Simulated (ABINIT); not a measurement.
# The band structure of BiBrO

BiBrO in the tetragonal space group P4/nmm; a = 3.916 Å and c = 8.077 Å. The bands below were taken from a PBEsol calculation by ABINIT (a plane-wave cutoff of 1143 eV). Dots are the computed points. Zero is the top of the valence band.

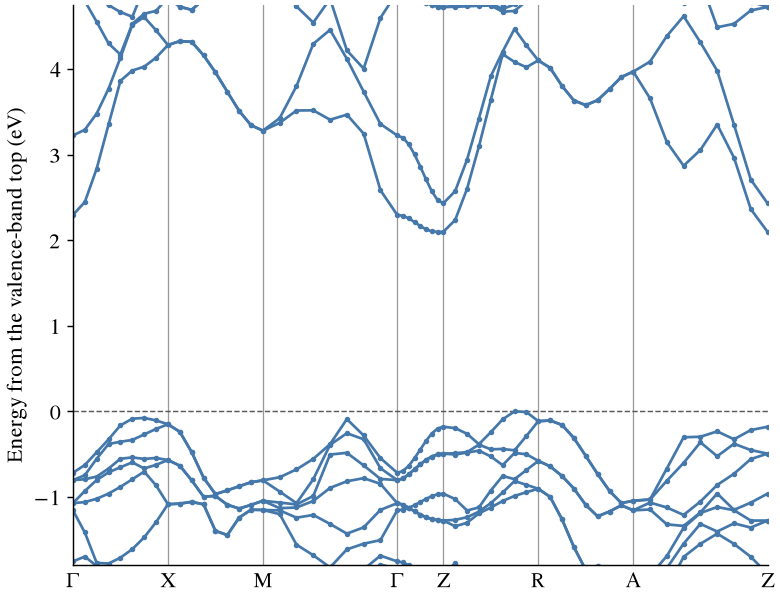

## Exercises

1. Where on the path is the highest filled state?
2. Where does the lowest empty state lie?
3. Is the gap on this path direct, and how large is it?

## Answers

1. Between R and Z (about 25 % of the way from R).
2. Between Z and Γ (about 13 % of the way from Z).
3. Indirect, 2.10 eV; the smallest vertical gap is 2.28 eV.

Gaps from PBEsol tend to fall short of measured ones, often by a third or more. No spin–orbit coupling is included, which for Bi changes the bands noticeably.

Measured cost of this study's runs, whether or not they are used above (ABINIT, PBEsol, BiBrO, 6 atoms, cutoff 42 Ha), all on 8 MPI ranks of Intel Xeon Platinum 8488C (Sapphire Rapids), shared host:

| run | k-mesh | wall time |
| --- | --- | --- |
| SCF | 6×6×4 | 3.9 min |
| bands | – | 3.7 min |

Each time is that of one step. Some steps read the files of earlier runs, which need not all be listed here.
